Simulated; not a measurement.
# Single-point calculation, with input and output: TiFe

- system: TiFe (Pm-3m, 2 atoms in the cell)
- method: DFT, PBE, all-electron LAPW, scalar-relativistic, no spin polarisation

The structure derives from an entry of the Crystallography Open Database. It belongs to a series of runs on one base structure; here: no spin polarisation, LAPW. Figures and captions count atoms from 1; the log counts them from 0 in places.

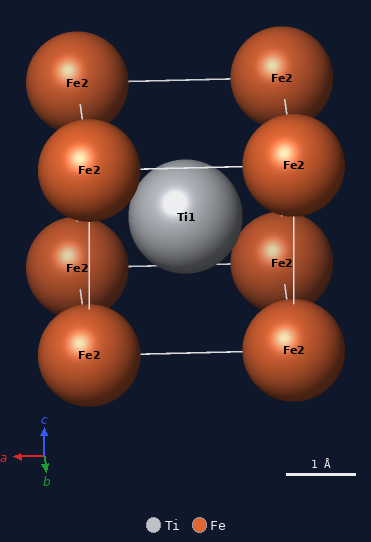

*The input geometry (spheres-only view of the cell of the calculation, seen at an oblique angle; atoms are numbered from 1 in the order of the input).*

### Input
```yaml
crystal:
  lattice:
    - [2.976, 0.0, 0.0]
    - [0.0, 2.976, 0.0]
    - [0.0, 0.0, 2.976]
  atoms:
    - { symbol: Ti, position: [0.5, 0.5, 0.5] }
    - { symbol: Fe, position: [0.0, 0.0, 0.0] }
kpoints:
  mp_grid: { grid: [13, 13, 13] }
scf:
  occupations: { method: fermi_dirac, width: 0.05 }
  lower_state_search: "off"
hamiltonian:
  xc: pbe
  pseudopotentials: { kind: all_electron, lapw: { basis_error: 0.0005 } }
output:
  forces: true
  stress: true
  eigenvalues: false
  populations: true
  dos: { projected: true, de: 0.1, e_range: [-8, 5] }
```

Run on 1 thread of Arm Neoverse V2, 24 GiB of memory available, shared host.

Run as:
```bash
dft run input.yaml --threads 1 --pin off --max-ram 3072MiB --backend cpu --events-out ev --progress --plain --runs-dir out
```

### What the program printed
```
settings of this run that can trade accuracy for cost: output.eigenvalues: false. Do not mix this run's numbers with those of runs without the same settings; the input reference describes each key
Ti: projections on atomic orbitals take those of the free atom 1s2 2s2 2p6 3s2 3p6 3d2 4s2, of charge +0.00 (hamiltonian.pseudopotentials.projection_atoms)
Fe: projections on atomic orbitals take those of the free atom 1s2 2s2 2p6 3s2 3p6 3d6 4s2, of charge +0.00 (hamiltonian.pseudopotentials.projection_atoms)
LAPW: plane waves up to 8.904 Å⁻¹, error target 5.0e-4 eV per atom; small_component_spin mean_spin; Ti in spheres of 1.286 Å, 12 of its electrons in bands, Dirac shells []; Fe in spheres of 1.292 Å, 16 of its electrons in bands, Dirac shells [] (how accurate: hamiltonian.pseudopotentials.lapw.basis_error, Limitations)
Engine: dft, aarch64-unknown-linux-gnu
Pseudopotentials: kind: all_electron
Pseudopotential: Ti, LAPW, valence charge 12, lapw/all_electron/scalar/gaussian/Ti, Koelling and Harmon's equation, gaussian nucleus
Pseudopotential: Fe, LAPW, valence charge 16, lapw/all_electron/scalar/gaussian/Fe, Koelling and Harmon's equation, gaussian nucleus
Functional definition: PBE
  parameter kappa = 0.804
  parameter beta = 0.06672455060314922
  exchange = pbe_x(kappa = kappa, mu = beta*pi^2/3)
  correlation = pbe_c(beta = beta)
Crystal: 2 atoms, lattice volume = 26.357 Å³
Basis set: ecut = 302.0555985293592 eV, 305 PW (Γ), exchange–correlation at level 2
Bands: 18, of which v1, the nominal top of the filled ones, is band 14 counted from 1 (13 counted from 0)
Symmetry: 48 space group operations
Space group: Pm-3m (ITA 221), of the structure as read, at distance tolerance 3.0e-5 Å
k-points: 84 of 2197
Non-local potential: Ti, projectors of the file, none
Non-local potential: Fe, projectors of the file, none
Initial density: superposition of atomic densities (chi_scale 0.1, normalization cell, long waves kept (reshape's long-wave potential 0.00 eV rms))
Initial wavefunctions: plane waves of lowest kinetic energy (no species holds an atomic orbital)
Functional: x = pbe(κ = 0.804, μ = 0.2195149727645171), c = pbe(β = 0.06672455060314922)
iter 1 solved again at ethr=1.14e-2 eV; its pass at ethr=1.00e-1 eV (dr2=3.18e0 eV) is discarded
SCF iter   1: F=—  HF=-57869.267766 eV  |F-HF|=—  |Δ(HF+E_count)|=         —  Δρ=8.42e-2  dr2=3.18e0  ethr=1.14e-2  ⟨swp⟩=2.0  Hψ=10690  notcnv=0
preconditioner: auto → none  [metal: Δε(μ)=0.043 eV  Ē_g=4.393 eV  σ=0.050 eV  W_gap=0.21  n_scr=6 (ndim 8)  ℏωp=25.1 eV  f_vac=0.000  D(μ)=0.49/eV (n_scr^D=0)  sad-step TF]
SCF iter   2: F=—  HF=-57879.321449 eV  |F-HF|=—  |Δ(HF+E_count)|=    1.01e1  Δρ=3.64e-1  dr2=5.78e1  ethr=1.13e-2  ⟨swp⟩=3.0  Hψ=5236  notcnv=0  recentre
SCF iter   3: F=—  HF=-57868.745428 eV  |F-HF|=—  |Δ(HF+E_count)|=    1.06e1  Δρ=6.28e-2  dr2=1.77e0  ethr=1.13e-2  ⟨swp⟩=3.0  Hψ=5098  notcnv=0
iter 4 solved again at ethr=1.84e-4 eV; its pass at ethr=6.32e-3 eV (dr2=5.16e-2 eV) is discarded
SCF iter   4: F=—  HF=-57868.362703 eV  |F-HF|=—  |Δ(HF+E_count)|=   3.83e-1  Δρ=1.51e-2  dr2=5.15e-2  ethr=1.84e-4  ⟨swp⟩=2.0  Hψ=7851  notcnv=0
SCF iter   5: F=—  HF=-57868.405760 eV  |F-HF|=—  |Δ(HF+E_count)|=         —  Δρ=3.14e-2  dr2=4.28e-1  ethr=1.84e-4  ⟨swp⟩=3.0  Hψ=5333  notcnv=0
the basis was enlarged: its passes take 320.2 KiB over the memory plan, 1 of 1 planned eigensolver slots
SCF iter   6: F=—  HF=-57868.553594 eV  |F-HF|=—  |Δ(HF+E_count)|=   1.48e-1  Δρ=4.36e-2  dr2=8.28e-1  ethr=1.84e-4  ⟨swp⟩=2.1  Hψ=4886  notcnv=0
SCF iter   7: F=—  HF=-57868.287181 eV  |F-HF|=—  |Δ(HF+E_count)|=   2.66e-1  Δρ=7.04e-3  dr2=2.21e-2  ethr=1.84e-4  ⟨swp⟩=3.0  Hψ=5306  notcnv=0
SCF iter   8: F=—  HF=-57868.282381 eV  |F-HF|=—  |Δ(HF+E_count)|=   4.80e-3  Δρ=7.86e-4  dr2=2.62e-4  ethr=7.91e-5  ⟨swp⟩=2.0  Hψ=4570  notcnv=0
SCF iter   9: F=—  HF=-57868.282348 eV  |F-HF|=—  |Δ(HF+E_count)|=   3.28e-5  Δρ=2.09e-4  dr2=1.55e-5  ethr=9.34e-7  ⟨swp⟩=2.0  Hψ=4570  notcnv=0
SCF iter  10: F=—  HF=-57868.282332 eV  |F-HF|=—  |Δ(HF+E_count)|=   1.57e-5  Δρ=4.64e-5  dr2=7.83e-7  ethr=5.53e-8  ⟨swp⟩=2.1  Hψ=4574  notcnv=0
SCF iter  11: F=-57868.282332 eV  HF=-57868.282332 eV  |F-HF|=3.61e-8  |Δ(HF+E_count)|=   6.59e-7  Δρ=4.80e-6  dr2=9.24e-9  ethr=2.80e-9  ⟨swp⟩=2.3  Hψ=4619  notcnv=0
SCF 1 converged in 11 iterations: F = -57868.282332 eV  dr2 = 9.24e-9
```

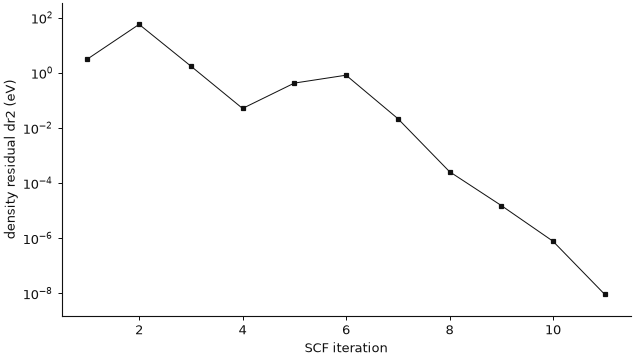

*Convergence of the self-consistent field: density residual dr2 against the SCF iteration.*

The residual falls unevenly and jumps up by a factor of two or more 2 times on the way down.

```
SCF converged after 11 iterations
Free energy (F): -57868.282332 eV
Harris-Foulkes:  -57868.282332 eV  (|F-HF|=3.61e-8)
Internal energy: -57868.277579 eV  (E = F + TS)
E sigma→0 (E₀):  -57868.279955 eV
Entropy (-TS):   -0.004752 eV (-2.376 meV/atom)
Fermi energy:    17.307466 eV
--- Per-component energies (eV) ---
  E_band       = -344.748335
  E_kinetic    = 58567.325252
  E_xc         = -2670.239413
  E_electrostatic = -113765.363418  (all electrons and nuclei)
  E_smearing   = -0.004752  (= −TS)
  E_closure    = 0.000000  (closes the sum)
  E_atoms      = -57851.625665  (free atoms, spherical and without spin; not in F)
  Σ components = -57868.282332   (vs F -57868.282332, Δ=0.00e0)
  Basis errors (estimates in eV, not in F): energy 1.0e-4 per atom: plane waves 8.2e-5 (4.3e-5 summed), levels above the bands 3.7e-21, relativity 9.2e-9, radial functions 1.9e-5, core shells 7.5e-7; eigenvalues (radial functions only) 8.6e-7; not estimated: angular momenta, meshes, grids; target (lapw.basis_error) 5.0e-4; muffin-tin radii Ti 1.286 Å, Fe 1.292 Å
--- Forces (eV/Å), atoms counted from 1 ---
  atom   1  Ti    -0.00000000    -0.00000000    -0.00000000
  atom   2  Fe    -0.00000000    -0.00000000    -0.00000000
  max |Σ_I F_I| component: 7.10e-30 eV/Å
--- Stress (GPa, compression-positive) ---
       -4.108206       0.000000       0.000000
        0.000000      -4.108206       0.000000
        0.000000       0.000000      -4.108206
  P = ⅓ Tr σ = -4.1082 GPa (-41.082 kbar)
--- Band table (eV; the first three rows and the last of 84) ---
  k-point 0: bands = ["-69.4962", "-39.5405", "-35.5571", "-35.5571", "-35.5571", "-15.6487", "-15.6487", "-15.6487", "9.9464", "13.7297", "13.7297", "16.3713", "16.3713", "16.3713", "18.6119", "18.6119", "20.4510", "20.4510"]
  k-point 1: bands = ["-69.4960", "-39.5391", "-35.5587", "-35.5569", "-35.5569", "-15.6671", "-15.6476", "-15.6476", "10.0661", "13.7868", "13.7894", "16.3623", "16.3623", "16.3972", "18.5406", "18.6387", "20.2775", "20.2775"]
  k-point 2: bands = ["-69.4956", "-39.5353", "-35.5633", "-35.5562", "-35.5562", "-15.7180", "-15.6444", "-15.6444", "10.4174", "13.9505", "13.9551", "16.3398", "16.3398", "16.4712", "18.3320", "18.7047", "19.8473", "19.8473"]
  k-point 83: bands = ["-69.4879", "-39.4473", "-35.5885", "-35.5884", "-35.5884", "-15.8841", "-15.8841", "-15.8839", "15.1306", "15.2317", "15.2317", "15.5188", "15.5188", "15.5323", "17.4918", "17.4918", "20.6962", "20.6962"]
--- Löwdin populations: 2 sites ---
  site symbol       q [e]
     0     Ti     21.8311
     1     Fe     25.8585
  spilling = 0.006466 (of n_electrons = 48.000000)
settings of this run that can trade accuracy for cost: output.eigenvalues: false. Do not mix this run's numbers with those of runs without the same settings; the input reference describes each key
```

### File populations.tsv
```
# site	symbol	l	j	q
# orbitals = lowdin
# n_electrons = 48.000000
# spilling = 0.006466
# projection_atom_Ti: 1s2 2s2 2p6 3s2 3p6 3d2 4s2
# projection_atom_Fe: 1s2 2s2 2p6 3s2 3p6 3d6 4s2
0	Ti	0_1S	-	1.999977
0	Ti	0_2S	-	1.998665
0	Ti	0_3S	-	1.963990
0	Ti	0_4S	-	0.901531
0	Ti	1_2P	-	5.999985
0	Ti	1_3P	-	5.993241
0	Ti	2_3D	-	2.973678
1	Fe	0_1S	-	1.999977
1	Fe	0_2S	-	1.998781
1	Fe	0_3S	-	1.971091
1	Fe	0_4S	-	0.882062
1	Fe	1_2P	-	5.999985
1	Fe	1_3P	-	5.994004
1	Fe	2_3D	-	7.012646
```

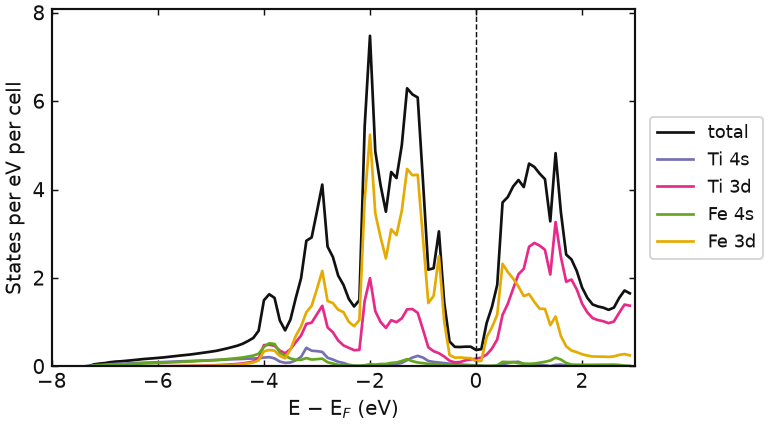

*Density of states (projected on atomic shells), with energies from the Fermi level.*

There are states at the Fermi level: a metal at this level of theory.

### Key numbers

| quantity | value |
| --- | --- |
| outcome | converged |
| space group (tolerance 0.01 Å) | Pm-3m (221) |
| electrons in bands (core shells apart) | 28 |
| free energy | −57868.2823 eV |
| Fermi energy | 17.307 eV |
| pressure | −4.11 GPa |
| electronic character | metal |
| largest force (length of the vector) | under 0.001 eV/Å |
| wall time | 16 s |
| peak memory | 0.41 GiB |

### Notes

The run has no spin polarisation, so a magnetic state may lie lower.
